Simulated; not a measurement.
## MgCr2O4: parallel and opposed starts

Wanted: the moments of MgCr2O4 and the energy of each order that was tried.

Method: PBE with U = 3.5 eV on Cr d; plane-wave spin-polarised DFT, collinear, default PAW files, self-consistent single point.

**What experiment says.**

For MgCr2O4, tetragonal distorted spinel (single crystals, multidomain), “Manifolds of magnetic ordered states and excitations in the almost Heisenberg pyrochlore antiferromagnet MgCr2O4” (2018, arxiv:1803.01703) gives, by neutron diffraction: moment (ordered moment per Cr, k2=(1 0 1/2) phase, equal k1 and k2 amounts …) 2.08 ± 0.03 μB [assumes equal k1 and k2 phase amounts; fitted structure models incompatible with …].

Report form: the programs' logs are mostly left out.

In doubt: warnings of the run leave room for a lower electronic state (step 2), so energies may not be the lowest and differences between runs may mislead.

## 1. The structure

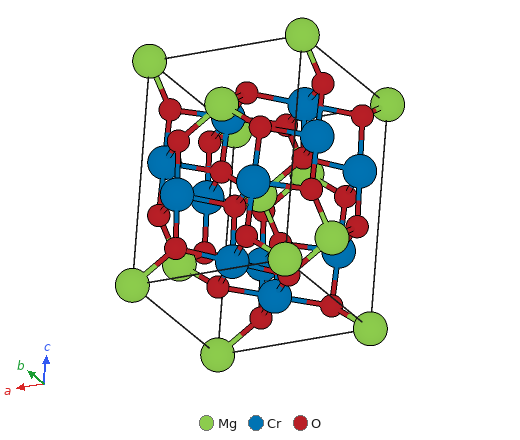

Start, viewed from a free direction; magnesium green, chromium blue, oxygen red. This picture shows the conventional cell, with its axes. Some periodic images of atoms are drawn too.

## 2. Start 1: ferro ++++

A self-consistent run from these starting moments shows which magnetic state they lead to.

All moments start parallel, the simplest order.

Contents of input.yaml:

```yaml
crystal:
  lattice:
    - [-2.945995, 2.945995, 4.158385]
    - [2.945995, -2.945995, 4.158385]
    - [2.945995, 2.945995, -4.158385]
  atoms:
    - { symbol: Mg, position: [0.75, 0.25, 0.5] }
    - { symbol: Mg, position: [0.0, 0.0, 0.0] }
    - { symbol: Cr, position: [0.375, 0.625, 0.75], spin: 3.0 }
    - { symbol: Cr, position: [0.375, 0.125, 0.75], spin: 3.0 }
    - { symbol: Cr, position: [0.875, 0.625, 0.25], spin: 3.0 }
    - { symbol: Cr, position: [0.375, 0.625, 0.25], spin: 3.0 }
    - { symbol: O, position: [0.1348, 0.8665, 0.2683] }
    - { symbol: O, position: [0.6165, 0.8482, 0.2317] }
    - { symbol: O, position: [0.5982, 0.8665, 0.7317] }
    - { symbol: O, position: [0.6165, 0.3848, 0.7683] }
    - { symbol: O, position: [0.6152, 0.3835, 0.2317] }
    - { symbol: O, position: [0.1335, 0.8652, 0.7317] }
    - { symbol: O, position: [0.1518, 0.3835, 0.7683] }
    - { symbol: O, position: [0.1335, 0.4018, 0.2683] }
magnetization:
  spin_polarized: true
kpoints:
  mp_grid: { grid: [8, 8, 8] }
hamiltonian:
  xc: pbe
  hubbard: { sites: [{ species: Cr, l: d, u_eff: 3.5 }] }
scf:
  occupations: { method: fermi_dirac, width: 0.1 }
checkpoint:
  write: ground.run
  compress: false
  write_wavefunctions: false
  write_every: 100000
```

Command:

```console
> dft run input.yaml --threads 4 --pin off --max-ram 15360MiB --backend cpu --events-out ev --progress --plain --runs-dir out
```

Wall time 37 s (4 threads of Arm Neoverse V2, shared host); peak memory 1.5 GiB; 2.4 min of CPU time.

Site moment by atom:

```tsv
atom	site moment (μB)
Mg1	0.00
Mg2	0.00
Cr3	2.50
Cr4	2.50
Cr5	2.50
Cr6	2.50
O7	-0.02
O8	-0.02
O9	-0.02
O10	-0.02
O11	-0.02
O12	-0.02
O13	-0.02
O14	-0.02
```

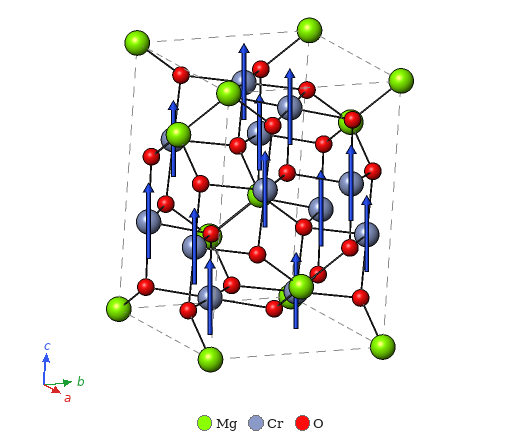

Site moment as arrows, the longest 2.50 μB. Up and down stand for the sign. Arrows give size and sign along the axis of quantisation, drawn up and down the page. Some periodic images of atoms are drawn too.

The run ends ferromagnetic, with moments up to 2.50 μB.

## 3. Run 2 (antiferro ++−−)

Opposed moments come next; the k mesh has the same density, so that energies compare.

The shells start from the occupation matrices of the lowest run so far, in the hope that the orders share one orbital state.

Contents of input.yaml:

```yaml
crystal:
  lattice:
    - [-2.945995, 2.945995, 4.158385]
    - [2.945995, -2.945995, 4.158385]
    - [2.945995, 2.945995, -4.158385]
  atoms:
    - { symbol: Mg, position: [0.75, 0.25, 0.5] }
    - { symbol: Mg, position: [0.0, 0.0, 0.0] }
    - { symbol: Cr, position: [0.375, 0.625, 0.75], spin: 3.0 }
    - { symbol: Cr, position: [0.375, 0.125, 0.75], spin: 3.0 }
    - { symbol: Cr, position: [0.875, 0.625, 0.25], spin: -3.0 }
    - { symbol: Cr, position: [0.375, 0.625, 0.25], spin: -3.0 }
    - { symbol: O, position: [0.1348, 0.8665, 0.2683] }
    - { symbol: O, position: [0.6165, 0.8482, 0.2317] }
    - { symbol: O, position: [0.5982, 0.8665, 0.7317] }
    - { symbol: O, position: [0.6165, 0.3848, 0.7683] }
    - { symbol: O, position: [0.6152, 0.3835, 0.2317] }
    - { symbol: O, position: [0.1335, 0.8652, 0.7317] }
    - { symbol: O, position: [0.1518, 0.3835, 0.7683] }
    - { symbol: O, position: [0.1335, 0.4018, 0.2683] }
magnetization:
  spin_polarized: true
kpoints:
  mp_grid: { grid: [8, 8, 8] }
hamiltonian:
  xc: pbe
  hubbard:
    occupation_matrices:
      a2_more:
        matrix:
          - [0.3324, 0.0, -0.0059, -0.0064, 0.0]
          - [0.0, 0.99, 0.0, 0.0, -0.0054]
          - [-0.0059, 0.0, 0.9907, -0.0006, 0.0]
          - [-0.0064, 0.0, -0.0006, 0.9903, 0.0]
          - [0.0, -0.0054, 0.0, 0.0, 0.3322]
      a2_less:
        matrix:
          - [0.2294, 0.0, 0.0047, 0.0062, 0.0]
          - [0.0, 0.0772, 0.0, 0.0, 0.0071]
          - [0.0047, 0.0, 0.0788, -0.001, 0.0]
          - [0.0062, 0.0, -0.001, 0.078, 0.0]
          - [0.0, 0.0071, 0.0, 0.0, 0.2299]
      a3_more:
        matrix:
          - [0.3324, 0.0059, 0.0, 0.0064, 0.0]
          - [0.0059, 0.9907, 0.0, -0.0006, 0.0]
          - [0.0, 0.0, 0.99, 0.0, 0.0054]
          - [0.0064, -0.0006, 0.0, 0.9903, 0.0]
          - [0.0, 0.0, 0.0054, 0.0, 0.3322]
      a3_less:
        matrix:
          - [0.2294, -0.0047, 0.0, -0.0062, 0.0]
          - [-0.0047, 0.0788, 0.0, -0.001, 0.0]
          - [0.0, 0.0, 0.0772, 0.0, -0.0071]
          - [-0.0062, -0.001, 0.0, 0.078, 0.0]
          - [0.0, 0.0, -0.0071, 0.0, 0.2299]
      a4_more:
        matrix:
          - [0.3324, 0.0, 0.0059, -0.0064, 0.0]
          - [0.0, 0.99, 0.0, 0.0, 0.0054]
          - [0.0059, 0.0, 0.9907, 0.0006, 0.0]
          - [-0.0064, 0.0, 0.0006, 0.9903, 0.0]
          - [0.0, 0.0054, 0.0, 0.0, 0.3322]
      a4_less:
        matrix:
          - [0.2294, 0.0, -0.0047, 0.0062, 0.0]
          - [0.0, 0.0772, 0.0, 0.0, -0.0071]
          - [-0.0047, 0.0, 0.0788, 0.001, 0.0]
          - [0.0062, 0.0, 0.001, 0.078, 0.0]
          - [0.0, -0.0071, 0.0, 0.0, 0.2299]
      a5_more:
        matrix:
          - [0.3324, -0.0059, 0.0, 0.0064, 0.0]
          - [-0.0059, 0.9907, 0.0, 0.0006, 0.0]
          - [0.0, 0.0, 0.99, 0.0, -0.0054]
          - [0.0064, 0.0006, 0.0, 0.9903, 0.0]
          - [0.0, 0.0, -0.0054, 0.0, 0.3322]
      a5_less:
        matrix:
          - [0.2294, 0.0047, 0.0, -0.0062, 0.0]
          - [0.0047, 0.0788, 0.0, 0.001, 0.0]
          - [0.0, 0.0, 0.0772, 0.0, 0.0071]
          - [-0.0062, 0.001, 0.0, 0.078, 0.0]
          - [0.0, 0.0, 0.0071, 0.0, 0.2299]
    sites:
      - { site: 2, l: d, u_eff: 3.5, starting_ns: [{ spin: up, occupation_matrix: a2_more }, { spin: down, occupation_matrix: a2_less }] }
      - { site: 3, l: d, u_eff: 3.5, starting_ns: [{ spin: up, occupation_matrix: a3_more }, { spin: down, occupation_matrix: a3_less }] }
      - { site: 4, l: d, u_eff: 3.5, starting_ns: [{ spin: up, occupation_matrix: a4_less }, { spin: down, occupation_matrix: a4_more }] }
      - { site: 5, l: d, u_eff: 3.5, starting_ns: [{ spin: up, occupation_matrix: a5_less }, { spin: down, occupation_matrix: a5_more }] }
scf:
  occupations: { method: fermi_dirac, width: 0.1 }
  lower_state_search: "off"
checkpoint:
  write: ground.run
  compress: false
  write_wavefunctions: false
  write_every: 100000
```

It took 64 s on 4 threads; peak memory 2.8 GiB.

Site moment by atom:

```tsv
atom	site moment (μB)
Mg1	0.00
Mg2	0.00
Cr3	2.47
Cr4	2.47
Cr5	-2.47
Cr6	-2.47
O7	0.01
O8	0.01
O9	-0.01
O10	-0.01
O11	0.01
O12	-0.01
O13	-0.01
O14	0.01
```

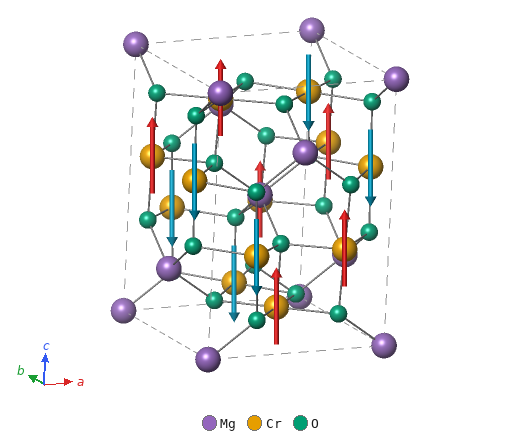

Site moment as arrows, the longest 2.47 μB. Up and down stand for the sign. Arrows give size and sign along the axis of quantisation, drawn up and down the page. The two directions have two colours. Some periodic images of atoms are drawn too.

The run ends antiferromagnetic, with moments up to 2.47 μB, 6.90 meV an atom below the first run in free energy.

## 4. Start 3: ferri +++−

The shells start from the occupation matrices of the lowest run so far, in the hope that the orders share one orbital state.

Contents of input.yaml:

```yaml
crystal:
  lattice:
    - [-2.945995, 2.945995, 4.158385]
    - [2.945995, -2.945995, 4.158385]
    - [2.945995, 2.945995, -4.158385]
  atoms:
    - { symbol: Mg, position: [0.75, 0.25, 0.5] }
    - { symbol: Mg, position: [0.0, 0.0, 0.0] }
    - { symbol: Cr, position: [0.375, 0.625, 0.75], spin: 3.0 }
    - { symbol: Cr, position: [0.375, 0.125, 0.75], spin: 3.0 }
    - { symbol: Cr, position: [0.875, 0.625, 0.25], spin: 3.0 }
    - { symbol: Cr, position: [0.375, 0.625, 0.25], spin: -3.0 }
    - { symbol: O, position: [0.1348, 0.8665, 0.2683] }
    - { symbol: O, position: [0.6165, 0.8482, 0.2317] }
    - { symbol: O, position: [0.5982, 0.8665, 0.7317] }
    - { symbol: O, position: [0.6165, 0.3848, 0.7683] }
    - { symbol: O, position: [0.6152, 0.3835, 0.2317] }
    - { symbol: O, position: [0.1335, 0.8652, 0.7317] }
    - { symbol: O, position: [0.1518, 0.3835, 0.7683] }
    - { symbol: O, position: [0.1335, 0.4018, 0.2683] }
magnetization:
  spin_polarized: true
kpoints:
  mp_grid: { grid: [8, 8, 8] }
hamiltonian:
  xc: pbe
  hubbard:
    occupation_matrices:
      a2_more:
        matrix:
          - [0.3238, -0.0031, -0.0104, -0.0157, -0.0051]
          - [-0.0031, 0.9873, -0.0012, -0.0003, -0.0121]
          - [-0.0104, -0.0012, 0.9889, -0.0016, -0.0043]
          - [-0.0157, -0.0003, -0.0016, 0.9869, -0.0007]
          - [-0.0051, -0.0121, -0.0043, -0.0007, 0.3297]
      a2_less:
        matrix:
          - [0.2382, -0.001, 0.0026, 0.0016, 0.0026]
          - [-0.001, 0.0814, -0.0003, -0.0009, 0.0032]
          - [0.0026, -0.0003, 0.0801, 0.0, -0.0018]
          - [0.0016, -0.0009, 0.0, 0.0802, 0.0001]
          - [0.0026, 0.0032, -0.0018, 0.0001, 0.2355]
      a3_more:
        matrix:
          - [0.3238, 0.0104, 0.0031, 0.0157, -0.0051]
          - [0.0104, 0.9889, -0.0012, -0.0016, 0.0043]
          - [0.0031, -0.0012, 0.9873, -0.0003, 0.0121]
          - [0.0157, -0.0016, -0.0003, 0.9869, 0.0007]
          - [-0.0051, 0.0043, 0.0121, 0.0007, 0.3297]
      a3_less:
        matrix:
          - [0.2382, -0.0026, 0.001, -0.0016, 0.0026]
          - [-0.0026, 0.0801, -0.0003, 0.0, 0.0018]
          - [0.001, -0.0003, 0.0814, -0.0009, -0.0032]
          - [-0.0016, 0.0, -0.0009, 0.0802, -0.0001]
          - [0.0026, 0.0018, -0.0032, -0.0001, 0.2355]
      a4_more:
        matrix:
          - [0.3238, 0.0031, 0.0104, -0.0157, -0.0051]
          - [0.0031, 0.9873, -0.0012, 0.0003, 0.0121]
          - [0.0104, -0.0012, 0.9889, 0.0016, 0.0043]
          - [-0.0157, 0.0003, 0.0016, 0.9869, -0.0007]
          - [-0.0051, 0.0121, 0.0043, -0.0007, 0.3297]
      a4_less:
        matrix:
          - [0.2382, 0.001, -0.0026, 0.0016, 0.0026]
          - [0.001, 0.0814, -0.0003, 0.0009, -0.0032]
          - [-0.0026, -0.0003, 0.0801, 0.0, 0.0018]
          - [0.0016, 0.0009, 0.0, 0.0802, 0.0001]
          - [0.0026, -0.0032, 0.0018, 0.0001, 0.2355]
      a5_more:
        matrix:
          - [0.3238, -0.0104, -0.0031, 0.0157, -0.0051]
          - [-0.0104, 0.9889, -0.0012, 0.0016, -0.0043]
          - [-0.0031, -0.0012, 0.9873, 0.0003, -0.0121]
          - [0.0157, 0.0016, 0.0003, 0.9869, 0.0007]
          - [-0.0051, -0.0043, -0.0121, 0.0007, 0.3297]
      a5_less:
        matrix:
          - [0.2382, 0.0026, -0.001, -0.0016, 0.0026]
          - [0.0026, 0.0801, -0.0003, 0.0, -0.0018]
          - [-0.001, -0.0003, 0.0814, 0.0009, 0.0032]
          - [-0.0016, 0.0, 0.0009, 0.0802, -0.0001]
          - [0.0026, -0.0018, 0.0032, -0.0001, 0.2355]
    sites:
      - { site: 2, l: d, u_eff: 3.5, starting_ns: [{ spin: up, occupation_matrix: a2_more }, { spin: down, occupation_matrix: a2_less }] }
      - { site: 3, l: d, u_eff: 3.5, starting_ns: [{ spin: up, occupation_matrix: a3_more }, { spin: down, occupation_matrix: a3_less }] }
      - { site: 4, l: d, u_eff: 3.5, starting_ns: [{ spin: up, occupation_matrix: a4_more }, { spin: down, occupation_matrix: a4_less }] }
      - { site: 5, l: d, u_eff: 3.5, starting_ns: [{ spin: up, occupation_matrix: a5_less }, { spin: down, occupation_matrix: a5_more }] }
scf:
  occupations: { method: fermi_dirac, width: 0.1 }
  lower_state_search: "off"
checkpoint:
  write: ground.run
  compress: false
  write_wavefunctions: false
  write_every: 100000
```

The job ended after 2.1 min (4 threads; peak memory 4.4 GiB; 8.1 min of CPU time).

Site moment by atom:

```tsv
atom	site moment (μB)
Mg1	0.00
Mg2	0.00
Cr3	2.48
Cr4	2.48
Cr5	2.48
Cr6	-2.45
O7	-0.01
O8	-0.01
O9	-0.01
O10	-0.02
O11	-0.01
O12	-0.02
O13	-0.01
O14	-0.01
```

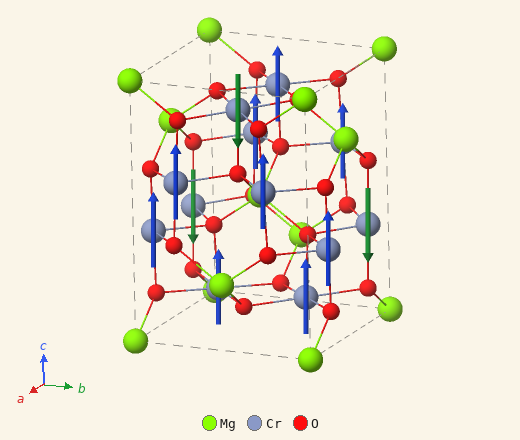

Site moment as arrows, the longest 2.48 μB. Up and down stand for the sign. Arrows give size and sign along the axis of quantisation, drawn up and down the page. The two directions have two colours. Some periodic images of atoms are drawn too.

The run ends ferrimagnetic, with moments up to 2.48 μB, 5.26 meV an atom below the first run in free energy.

## 5. Order 4, typed as ferro ++++

An open shell under U can end in several orbital states, so this order is run again from the occupation matrices of the lowest run so far.

Edit input.yaml of step 4 so:

```diff
@@ -11,3 +11,3 @@
     - { symbol: Cr, position: [0.875, 0.625, 0.25], spin: 3.0 }
-    - { symbol: Cr, position: [0.375, 0.625, 0.25], spin: -3.0 }
+    - { symbol: Cr, position: [0.375, 0.625, 0.25], spin: 3.0 }
     - { symbol: O, position: [0.1348, 0.8665, 0.2683] }
@@ -88,3 +88,3 @@
       - { site: 4, l: d, u_eff: 3.5, starting_ns: [{ spin: up, occupation_matrix: a4_more }, { spin: down, occupation_matrix: a4_less }] }
-      - { site: 5, l: d, u_eff: 3.5, starting_ns: [{ spin: up, occupation_matrix: a5_less }, { spin: down, occupation_matrix: a5_more }] }
+      - { site: 5, l: d, u_eff: 3.5, starting_ns: [{ spin: up, occupation_matrix: a5_more }, { spin: down, occupation_matrix: a5_less }] }
 scf:
```

Elapsed: 52 s, on 4 threads; peak memory 1.9 GiB.

The run ends ferromagnetic, with moments up to 2.50 μB.

It ends on the same state as the earlier run of this order.

## 6. Energies of the orders

Lowest of the starts tried; no proof of the ground state. Ranking, by row:

```tsv
typed order	final state	order kept	energy over the lowest (meV an atom)	energy (meV a magnetic atom)	largest moment (μB)	net moment (μB a cell)	atoms
antiferro ++--	antiferromagnetic	yes	0	0	2.466	0	14
ferri +++-	ferrimagnetic	yes	1.641	5.742	2.484	6	14
ferro ++++	ferromagnetic	yes	6.902	24.16	2.502	12	14
```

## 7. Results

| Property | Result |
| --- | --- |
| lowest state found | antiferromagnetic (typed antiferro ++−−) |
| largest site moment in that state | 2.47 μB |
| net moment a cell in that state | 0 μB |
| next state | ferrimagnetic, 5.74 meV a magnetic atom higher |

Of the runs that finished, the antiferromagnetic state from the start «antiferro ++−−» lies lowest, with moments up to 2.47 μB, 5.7 meV a magnetic atom below the next, a ferrimagnetic state. The moments on Cr change by no more than 3 % between the orders, so they keep their size.

**Limits.** Only 3 distinct collinear end states were compared; further patterns, canted and longer-period orders are not in the ranking. Computed site moments are spin alone, inside a sphere; measured ones hold the orbital part as well. The cell is a database entry; whether it is the phase that this substance takes at low temperature was not checked, so the results belong to this structure alone. The program's own search for lower states was off in the run that this rests on.

Computed beside measured:

```
        quantity  measured  PBE with U = 3.5 eV on Cr d
moment (Cr) (μB)      2.08               2.47 (+18.6 %)
```

Measured values from arxiv:1803.01703 (2018).

**Verdict.** The moment is off by +18.6 %. No cell relaxation is part of this session.

[Logs and program files are shortened in this print: banners, set-up blocks, solver, clock and traceback lines can be left out without a mark of their own.]

[Logs are printed without paths, hosts, clocks, repeated set-up lines and the standing remarks that a program may print on its own settings, such as how far it seeks lower states.]

[Hosts, paths, dates, database ids (printed as entryN), source tags and the programs' standing remarks are cut or masked in the printed files.]

[Where a cell is said to come from a database of computed structures, the database is the Materials Project.]
